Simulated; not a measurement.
# EuNi₂Si₂: which moments are parallel?

EuNi₂Si₂, tetragonal, space group I4/mmm (No. 139). Collinear spins, PBEsol+U. Arrows show the moments; their direction in space is only a way to draw them. Other atoms are drawn small. Thin lines mark a cell that repeats in the calculation.

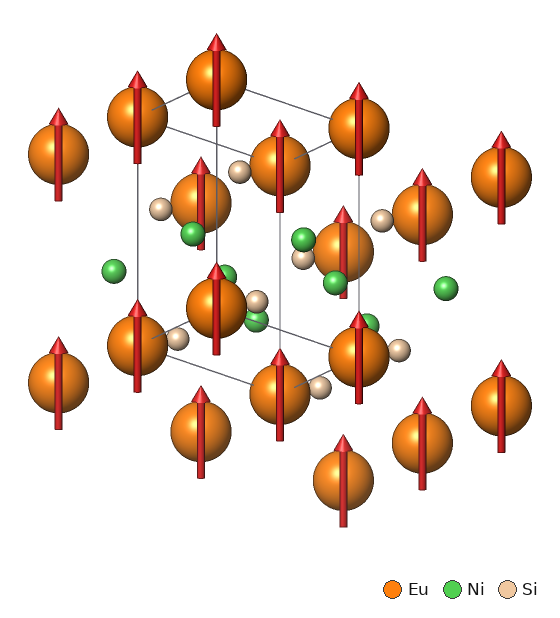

The Eu atoms carry 6.84 μB each, as the program attributes them to the atoms. The cell that ran holds one such atom, so the moments of all Eu atoms are parallel by construction. Whether this order is the lowest in energy takes runs of other orders to tell.

Run time: 86 s on 4 threads of Intel Xeon Platinum 8259CL at 2.50GHz (Skylake/Cascade Lake), shared host (SCF, PBEsol+U, spin-polarised, EuSi2Ni2, 5 atoms, k-mesh 14×14×14, cutoff 420 eV).
